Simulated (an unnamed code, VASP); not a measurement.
## Cross-check of V between VASP and the unnamed code

One calculation is typed for both programs; each brings its own data sets and cutoff. How far apart do they land?

Main program and level: unnamed code; plane waves, with VASP 6.6.1 beside it; single point at LDA and single point at LDA, DFT+U.

### 1. The structure

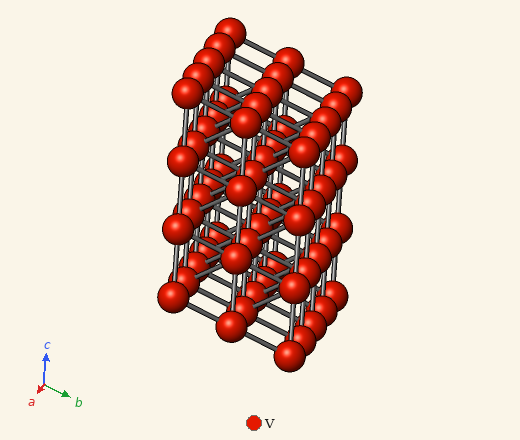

The starting structure, seen slightly off an axis (vanadium red). 2×2×3 cells are drawn. Some periodic images of atoms are drawn too.

### 2. The unnamed code: single point, LDA

The unnamed code runs on its default PAW (the set named soft_2) files.

A single point gives forces, pressure and levels at one fixed geometry, so differences don't come from the geometry; what else differs is listed under the comparison.

input.yaml reads:

```yaml
crystal:
  lattice:
    - [-3.0287, 3.0287, 3.0287]
    - [1.51435, -1.51435, 1.51435]
    - [1.51435, 1.51435, -1.51435]
  atoms:
    - { symbol: V, position: [0.0, 0.0, 0.0], spin: 2.0 }
    - { symbol: V, position: [0.5, 0.0, 0.0], spin: 2.0 }
hamiltonian:
  xc: lda
  pseudopotentials: { kind: paw }
magnetization:
  spin_polarized: true
kpoints:
  mp_grid: { grid: [8, 8, 8] }
scf:
  occupations: { method: gaussian, width: 0.1 }
  n_extra_bands: 8
output:
  forces: true
  stress: true
  eigenvalues: true
```

Command:

```sh
dft run input.yaml --threads 2 --pin off --max-ram 4608MiB --backend cpu --events-out ev --progress --plain --runs-dir out
```

Numbers of over 12 decimals in the logs are rounded to 6 here.

The program printed:

```text
scf.n_extra_bands = 8 over 13 filled bands (N_el = 26.0): the run solves 21 bands
Engine: dft, aarch64-unknown-linux-gnu
Pseudopotentials: kind: paw
Pseudopotential: V, paw, valence charge 13, recommended cutoff 420 eV (normal), V.paw
Functional definition: SPW92
  exchange = slater_x
  correlation = pw_c
Crystal: 2 atoms, lattice volume = 27.782 Å³
Basis set: ecut = 420 eV, 525 PW (Γ)
Bands: 21, of which v1, the nominal top of the filled ones, is band 13 counted from 1 (12 counted from 0)
Symmetry: 16 space group operations
Space group: Im-3m (ITA 229), of the structure as read, at distance tolerance 3.0e-5 Å
Magnetic group: BNS 229.140 (UNI 1642), of the structure as read, at distance tolerance 3.0e-5 Å
k-points: 105 of 512
Non-local potential: V, projectors of the file, l = 0: 3, l = 1: 2, l = 2: 3, l = 3: 1
PAW form: soft (Blöchl's): semilocal exchange-correlation on the pseudo side does not see the compensation charge
PAW frozen core: V, regenerated for the run's functional, and the local potential with it (the file was generated under x = pbe(κ = 0.804, μ = 0.219515), c = pbe(β = 0.066725))
PAW one-centre angular grid: V, 590 points (default); XC on 64 Gauss nodes
Initial density: superposition of atomic densities (chi_scale 0.1, normalization cell)
Starting moments: Σ|m| = 4 μB on 2 of 2 sites
Initial wavefunctions: pseudopotential atomic-orbital guess
Functional: x = slater, c = lda
SCF iter   1: F=—  HF=-5723.124728 eV  |F-HF|=—  |Δ(HF+E_count)|=         —  Δρ=1.81e-1 (↑1.81e-1 ↓8.76e-2)  dr2=3.08e0  dr2_m=4.37e0  M=0.555 μB ∫|m|=0.555 μB  β_m=0.30  ethr=3.10e-3  ⟨swp⟩=3.9  Hψ=15975  notcnv=0
Mixer restart at iter 1: flushing history
preconditioner: auto → none  [metal: Δε(μ)=0.022 eV  Ē_g=6.184 eV  σ=0.100 eV  W_gap=0.12  n_scr=6 (ndim 8)  ℏωp=22.3 eV  f_vac=0.000  D(μ)=3.21/eV (n_scr^D=42)  sad-step TF]
SCF iter   2: F=—  HF=-5721.088405 eV  |F-HF|=—  |Δ(HF+E_count)|=    2.04e0  Δρ=1.15e-1 (↑1.15e-1 ↓6.84e-2)  dr2=8.80e-1  dr2_m=2.06e0  M=0.609 μB ∫|m|=0.609 μB  β_m=0.57  ethr=3.10e-3  ⟨swp⟩=2.8  Hψ=9481  notcnv=0  defer=278
SCF iter   3: F=—  HF=-5720.627378 eV  |F-HF|=—  |Δ(HF+E_count)|=   4.61e-1  Δρ=2.29e-2 (↑2.29e-2 ↓1.80e-2)  dr2=1.22e-2  dr2_m=1.04e-1  M=0.341 μB ∫|m|=0.341 μB  β_m=0.65  ethr=3.10e-3  ⟨swp⟩=2.0  Hψ=6174  notcnv=0  defer=278
SCF iter   4: F=—  HF=-5720.762809 eV  |F-HF|=—  |Δ(HF+E_count)|=   1.35e-1  Δρ=4.79e-3 (↑2.68e-3 ↓4.79e-3)  dr2=4.22e-3  dr2_m=2.81e-3  M=0.140 μB ∫|m|=0.140 μB  β_m=0.82  ethr=4.69e-5  ⟨swp⟩=2.0  Hψ=9172  notcnv=0  defer=280
SCF iter   5: F=—  HF=-5720.767267 eV  |F-HF|=—  |Δ(HF+E_count)|=   4.46e-3  Δρ=3.43e-3 (↑1.56e-3 ↓3.43e-3)  dr2=5.59e-3  dr2_m=2.63e-4  M=-0.003 μB ∫|m|=0.005 μB  β_m=0.71  ethr=1.62e-5  ⟨swp⟩=2.0  Hψ=8120  notcnv=0  defer=280
SCF iter   6: F=—  HF=-5720.768707 eV  |F-HF|=—  |Δ(HF+E_count)|=   1.44e-3  Δρ=6.61e-4 (↑6.39e-4 ↓6.61e-4)  dr2=3.52e-4  dr2_m=1.00e-5  M=0.019 μB ∫|m|=0.019 μB  β_m=0.85  ethr=1.62e-5  ⟨swp⟩=2.6  Hψ=6824  notcnv=0  defer=280
SCF iter   7: F=—  HF=-5720.768913 eV  |F-HF|=—  |Δ(HF+E_count)|=   2.06e-4  Δρ=5.05e-4 (↑5.05e-4 ↓2.04e-4)  dr2=5.73e-5  dr2_m=2.26e-5  M=0.011 μB ∫|m|=0.011 μB  β_m=0.93  ethr=1.35e-6  ⟨swp⟩=2.1  Hψ=5455  notcnv=0  defer=280
SCF iter   8: F=—  HF=-5720.768927 eV  |F-HF|=—  |Δ(HF+E_count)|=   1.32e-5  Δρ=7.80e-5 (↑7.80e-5 ↓3.02e-5)  dr2=1.29e-6  dr2_m=5.58e-7  M=0.001 μB ∫|m|=0.001 μB  β_m=0.91  ethr=2.20e-7  ⟨swp⟩=2.7  Hψ=6352  notcnv=0  defer=280
SCF iter   9: F=—  HF=-5720.768927 eV  |F-HF|=—  |Δ(HF+E_count)|=   4.14e-7  Δρ=1.24e-5 (↑1.24e-5 ↓4.87e-6)  dr2=7.44e-8  dr2_m=4.10e-9  M=-0.000 μB ∫|m|=0.000 μB  β_m=0.90  ethr=4.97e-9  ⟨swp⟩=2.5  Hψ=6093  notcnv=0  defer=280
SCF iter  10: F=—  HF=-5720.768927 eV  |F-HF|=—  |Δ(HF+E_count)|=   6.56e-8  Δρ=4.19e-6 (↑4.19e-6 ↓1.47e-6)  dr2=7.25e-9  dr2_m=7.62e-10  M=0.000 μB ∫|m|=0.000 μB  β_m=0.94  ethr=2.86e-10  ⟨swp⟩=2.3  Hψ=5834  notcnv=0  defer=280
SCF iter  11: F=—  HF=-5720.768927 eV  |F-HF|=—  |Δ(HF+E_count)|=   4.89e-9  Δρ=7.93e-7 (↑7.93e-7 ↓4.66e-7)  dr2=4.40e-11  dr2_m=9.66e-11  M=0.000 μB ∫|m|=0.000 μB  β_m=0.95  ethr=2.79e-11  ⟨swp⟩=2.8  Hψ=6624  notcnv=0  defer=280
SCF iter  12: F=-5720.768927 eV  HF=-5720.768927 eV  |F-HF|=6.37e-12  |Δ(HF+E_count)|=  3.91e-11  Δρ=6.62e-8 (↑6.62e-8 ↓5.73e-8)  dr2=3.73e-12  dr2_m=1.28e-14  M=-0.000 μB ∫|m|=0.000 μB  ethr=1.00e-12  ⟨swp⟩=5.0  Hψ=13560  notcnv=0
SCF 1 converged in 12 iterations: F = -5720.768927 eV  dr2 = 3.73e-12
  greatest PAW one-centre occupation: 1.000 electrons in one spin orbital (limit 2), on the V atom at site 1 (counted from 0), in its partial waves of l = 0
WARN: the starting moments were not kept: the SCF closed with an absolute magnetisation of 4.5e-7 μB, where they sum to 4 μB in size (2 sites). That is at most 0.1 of that sum. Measured as dr2_m measures the in/out step, that magnetisation stands 3.7e-14 eV from none, at or under the dr2_threshold of 1.0e-7 eV: it is no larger than a step whose dr2_m would equal this threshold. The system may hold no moment; this SCF [...]
SCF converged after 12 iterations
Magnetization: -0.0000 μB (13.0000 up, 13.0000 down)
Absolute magnetization: 0.0000 μB (∫|ρ↑−ρ↓|, with the PAW one-centre terms)
Spin contamination: 0.0000 ħ² per cell (⟨S²⟩ above its minimum at these occupations)
Per-site moments (μB) at R_I (Å): [(-1.612931653675614e-7, 1.081959), (-1.612931653675614e-7, 1.081959)]
Free energy (F): -5720.768927 eV
Harris-Foulkes:  -5720.768927 eV  (|F-HF|=6.37e-12)
Internal energy: -5720.748178 eV  (E = F + TS)
E sigma→0 (E₀):  -5720.758553 eV
Entropy (-TS):   -0.020749 eV (-10.374 meV/atom)
Fermi energy:    15.622065 eV
--- Per-component energies (eV) ---
  E_band       = -306.696056
  E_kinetic    = 670.599272
  E_local      = -1840.759488  (includes V_loc(G=0)·N_el)
  E_nonlocal   = -81.723096
  E_hartree    = 835.312362
  E_xc         = -258.020633
  E_vxc        = -328.907936  (∫ρ·V_xc dr)
  E_paw        = -2122.749768  (= ΣΔE_a)
  E_vpaw       = -396.530124  (= ΣTr[D̂ρ^β])
  E_aug_tail   = 0.000480  (compensation charges beyond the density's cutoff)
  E_ewald      = -2924.099607
  E_core_change = 0.692300  (= ΣΔE_core)
  E_smearing   = -0.020749  (= −TS)
  E_closure    = 0.000000  (closes the sum)
  Σ components = -5720.768927   (vs F -5720.768927, Δ=0.00e0)
--- Forces (eV/Å), atoms counted from 1 ---
  atom   1  V      0.00000000     0.00000000    -0.00000000
  atom   2  V     -0.00000000    -0.00000000    -0.00000000
  max |Σ_I F_I| component: 3.55e-29 eV/Å
--- Stress (GPa, compression-positive) ---
      -18.891723       0.000000      -0.000000
        0.000000     -17.916521       0.047310
       -0.000000       0.047310     -17.916521
  P = ⅓ Tr σ = -18.2416 GPa (-182.416 kbar)
--- Band table (eV; the first three rows and the last of 210) ---
  k-point 0 ↑: bands = [... 9 lower, 12.5420, 14.5327, 16.0064, 16.0095, 16.0107, 17.2340, 17.9286, 17.9299, ... 4 higher]
  k-point 1 ↑: bands = [... 9 lower, 12.8937, 14.6192, 15.7659, 15.9313, 16.0217, 16.4372, 17.6988, 17.8458, ... 4 higher]
  k-point 2 ↑: bands = [... 9 lower, 13.5088, 14.5102, 15.1638, 15.2210, 15.6018, 17.5779, 17.6216, 17.7350, ... 4 higher]
  k-point 104 ↓: bands = [... 9 lower, 13.4541, 14.0924, 14.0924, 16.3572, 16.3572, 17.1371, 17.1371, 19.4098, ... 4 higher]
```

The job ended after 5.5 s (2 threads of Arm Neoverse V1, shared host; peak memory 0.42 GiB).

The run ends at a pressure of -18.24 GPa.

### 3. VASP: single point, LDA

The same cell, functional (in two slightly different forms), mesh and smearing now go to VASP, with its own data sets and cutoff.

Lines of VASP's logs that name or quote its potential files are left out.

INCAR reads:

```
SYSTEM = V
PREC = Accurate
ENCUT = 350
EDIFF = 1E-06
NELM = 150
ISMEAR = 0
SIGMA = 0.1
LREAL = .FALSE.
ALGO = Normal
GGA = CA
NBANDS = 14
ISPIN = 2
MAGMOM = 2 2
LMAXMIX = 4
LORBIT = 11
LWAVE = .FALSE.
LCHARG = .FALSE.
KPAR = 2
AMIX = 0.2
BMIX = 1E-04
AMIX_MAG = 0.8
BMIX_MAG = 1E-04
NEDOS = 1200
LASPH = .TRUE.
```

POSCAR reads:

```
V
1.0
   -3.0287000000      3.0287000000      3.0287000000
    1.5143500000     -1.5143500000      1.5143500000
    1.5143500000      1.5143500000     -1.5143500000
V
2
Direct
    0.0000000000      0.0000000000      0.0000000000
    0.5000000000      0.0000000000      0.0000000000
```

KPOINTS reads:

```
Automatic mesh
0
Gamma
8 8 8
0 0 0
```

PAW data sets: V (LDA family, release 64).

Command:

```sh
mpirun -np 2 vasp_std
```

The program printed:

```text
[banner, memory and clock lines left out]
running    2 mpi-ranks, on    1 nodes
 distrk:  each k-point on    1 cores,    2 groups
 distr:  one band on    1 cores,    1 groups

 POSCAR found type information on POSCAR V
 POSCAR found :  1 types and       2 ions
 LDA part: xc-table for (Slater(with rela. corr.)+CA(PZ))
 , standard interpolation
 POSCAR, INCAR and KPOINTS ok, starting setup
 FFT: planning ... GRIDC
 FFT: planning ... GRID_SOFT
 FFT: planning ... GRID
 WAVECAR not read
 entering main loop
       N       E                     dE             d eps       ncg     rms          rms(c)
DAV:   1     0.183035609707E+02    0.18304E+02   -0.30454E+03  6384   0.640E+02
DAV:   2    -0.208145188367E+02   -0.39118E+02   -0.35001E+02  5880   0.122E+02
DAV:   3    -0.218105916002E+02   -0.99607E+00   -0.95894E+00  6850   0.292E+01
DAV:   4    -0.218230979063E+02   -0.12506E-01   -0.12502E-01  7406   0.310E+00
DAV:   5    -0.218233962694E+02   -0.29836E-03   -0.29836E-03  7168   0.475E-01    0.173E+01
DAV:   6    -0.204926569509E+02    0.13307E+01   -0.14386E+00  6718   0.218E+01    0.792E+00
DAV:   7    -0.197473513278E+02    0.74531E+00   -0.20245E+00  6664   0.248E+01    0.197E+00
DAV:   8    -0.197404415521E+02    0.69098E-02   -0.76531E-02  6536   0.240E+00    0.138E+00
DAV:   9    -0.197205219243E+02    0.19920E-01   -0.49818E-03  7524   0.599E-01    0.356E-01
DAV:  10    -0.197196128019E+02    0.90912E-03   -0.90448E-04  6904   0.367E-01    0.952E-02
DAV:  11    -0.197196850412E+02   -0.72239E-04   -0.34099E-05  8508   0.493E-02    0.647E-02
DAV:  12    -0.197197145296E+02   -0.29488E-04   -0.10596E-05  7020   0.333E-02    0.332E-02
DAV:  13    -0.197197211380E+02   -0.66083E-05   -0.18669E-06  4700   0.138E-02    0.507E-03
DAV:  14    -0.197197213029E+02   -0.16488E-06   -0.19364E-07  3330   0.419E-03
   1 F= -.19719721E+02 E0= -.19709478E+02  d E =-.204871E-01  mag=     0.0009
```

Parts of OUTCAR (step 3):

```text
ion  position               nearest neighbor table
   1  0.000  0.000  0.000-   2 2.62   2 2.62   2 2.62   2 2.62   2 3.03   2 3.03   2 3.03   2 3.03

  LATTYP: Found a base centered orthorhombic cell.
 ALAT       =     3.0287000000
 B/A-ratio  =     1.4142135624
 C/A-ratio  =     1.4142135624

 Subroutine GETGRP returns: Found  8 space group operations
 (whereof  8 operations were pure point group operations)

The static configuration has the point symmetry D_2h.

 Found    105 irreducible k-points:

   k-points           NKPTS =    105   k-points in BZ     NKDIM =    105   number of bands    NBANDS=     14

   dimension x,y,z NGX =    32 NGY =   16 NGZ =   16
   dimension x,y,z NGXF=    64 NGYF=   32 NGZF=   32

   ENCUT  =  350.0 eV  25.72 Ry    5.07 a.u.   8.00  4.00  4.00*2*pi/ulx,y,z

   NELECT =      10.0000    total number of electrons

 k-points in reciprocal lattice and weights: Automatic mesh
   0.00000000  0.00000000  0.00000000       0.002
   0.12500000  0.00000000  0.00000000       0.004
   0.25000000  0.00000000  0.00000000       0.004
   0.37500000  0.00000000  0.00000000       0.004
   0.50000000  0.00000000  0.00000000       0.002
   0.00000000  0.12500000  0.00000000       0.016
   0.12500000  0.12500000  0.00000000       0.016
   0.25000000  0.12500000  0.00000000       0.016
   0.37500000  0.12500000 -0.00000000       0.008
[...]
0.37500000  0.50000000  0.50000000       0.004
   0.50000000  0.50000000  0.50000000       0.002

 average (electrostatic) potential at core
       1 -39.8560       2 -39.8560

 E-fermi :   5.7393

 spin component 1
 k-point     1 :       0.0000    0.0000    0.0000
  band No.  band energies     occupation
      1      -0.6580      1.00000
      2       2.6893      1.00000
      3       4.6456      1.00000
      4       6.1002      0.00000
      5       6.1039      0.00000
      6       6.1054      0.00000
      7       7.4065      0.00000
      8       7.9997      0.00000
    ...

 k-point     2 :       0.1250    0.0000    0.0000
  band No.  band energies     occupation
      1      -0.5047      1.00000
      2       2.6788      1.00000
      3       4.6949      1.00000
      4       6.0423      0.00001
      5       6.0915      0.00000
      6       6.2087      0.00000
      7       7.0076      0.00000
      8       7.9285      0.00000
    ...

 k-point     3 :       0.2500    0.0000    0.0000
  band No.  band energies     occupation
      1      -0.0600      1.00000
      2       2.5683      1.00000
      3       4.8376      1.00000
      4       5.8663      0.03625
      5       6.0298      0.00002
      6       6.2664      0.00000
      7       6.5253      0.00000
      8       7.7752      0.00000
    ...

 k-point     4 :       0.3750    0.0000    0.0000
  band No.  band energies     occupation
      1       0.6240      1.00000
      2       2.1639      1.00000
      3       5.0577      1.00000
      4       5.6132      0.96277
      5       5.7715      0.32445
      6       5.8816      0.02212
      7       7.0234      0.00000
      8       7.6740      0.00000
      9       7.8129      0.00000
    ...

 k-point     5 :       0.5000    0.0000    0.0000
  band No.  band energies     occupation
    ...
      2       1.4360      1.00000
      3       5.3287      1.00000
      4       5.3287      1.00000
      5       5.7165      0.62689
      6       5.7165      0.62689
      7       7.6552      0.00000
      8       7.6552      0.00000
      9       7.6995      0.00000
     10       7.6995      0.00000
     11       8.1087      0.00000
    ...

 k-point     6 :       0.0000    0.1250    0.0000
  band No.  band energies     occupation
      1      -0.0601      1.00000
      2       3.0413      1.00000
      3       4.7336      1.00000
      4       5.8643      0.03859
      5       6.0294      0.00002
      6       6.1653      0.00000
      7       6.5285      0.00000
      8       7.7756      0.00000
    ...

  Total       -3.7002292     -3.5339439     -3.5339439      0.0000000     -0.0044708      0.0000000
  in kB     -213.3882193   -203.7987225   -203.7987225      0.0000000     -0.2578289      0.0000000
  external PRESSURE =    -206.9952214 kB  Pullay stress =       0.0000000 kB

  energy-cutoff  :      350.00
  volume of cell :       27.78
      direct lattice vectors                 reciprocal lattice vectors
    -3.028700000  3.028700000  3.028700000     0.000000000  0.165087331  0.165087331
     1.514350000 -1.514350000  1.514350000     0.330174662  0.000000000  0.330174662
     1.514350000  1.514350000 -1.514350000     0.330174662  0.330174662  0.000000000

 POSITION                                       TOTAL-FORCE (eV/Angst)
 -----------------------------------------------------------------------------------
      0.00000      0.00000      0.00000        -0.000000      0.000000      0.000000
     -1.51435      1.51435      1.51435         0.000000     -0.000000     -0.000000
 -----------------------------------------------------------------------------------
    total drift:                               -0.000000     -0.000000      0.000000

  FREE ENERGIE OF THE ION-ELECTRON SYSTEM (eV)
  ---------------------------------------------------
  free  energy   TOTEN  =       -19.7197213029 eV

  energy  without entropy=      -19.6992341627  energy(sigma->0) =      -19.70947773

 total charge
# of ion       s       p       d       tot
------------------------------------------
    1        0.561   0.613   3.520   4.694
    2        0.561   0.613   3.520   4.694
--------------------------------------------------
tot          1.123   1.225   7.039   9.388

 magnetization (x)
# of ion       s       p       d       tot
------------------------------------------
    1        0.000   0.000   0.001   0.001
    2        0.000   0.000   0.001   0.001
--------------------------------------------------
tot          0.000   0.000   0.002   0.002

[... 6 further parts left out ...]
```

The run ends at a pressure of -20.70 GPa.

### 4. Differences

Known differences besides the PAW data sets themselves: the two LDA forms differ slightly; the data sets hold 26 valence electrons in the unnamed code (default PAW (the set named soft_2) files) and 10 in VASP; the cutoff is 420 eV in the unnamed code and 350 eV in VASP; the unnamed code makes its cores anew for this functional, VASP keeps those of its LDA data sets. Total energies have different zeros and are not compared.

Both answers:

| quantity | unnamed code | VASP | difference |
| --- | --- | --- | --- |
| pressure (GPa) | -18.24 | -20.70 | +2.46 |

The unnamed code's pressure holds a Pulay correction of 0.07 GPa; VASP's holds none.

### 5. Looking for the cause

The difference is large enough to ask for its cause, so further runs change the set-up of one program at a time, as the table lists.

| run | difference in pressure (GPa) |
| --- | --- |
| as above | 2.5 |
| cores kept as stored, as VASP does, whose cores stay as stored | 2.5 |
| unnamed code's larger PAW set (cutoff 930 eV) | 2.5 |
| norm-conserving potentials (cutoff 1143 eV) | 2.5 |

Wall times of the further runs, in the table's order: the unnamed code 5.2 s, the unnamed code 16 s and the unnamed code 25 s, on 2 threads of Arm Neoverse V1, shared host.

(Continued in part 2 of 2.)

[Lines on the potential files, build, host, timing and source positions are cut from VASP's logs without a mark.]

[Logs are printed without paths, hosts, clocks, repeated set-up lines and the standing remarks that a program may print on its own settings, such as how far it seeks lower states.]

[Hosts, paths, dates, database ids (printed as entryN), source tags and the programs' standing remarks are cut or masked in the printed files.]
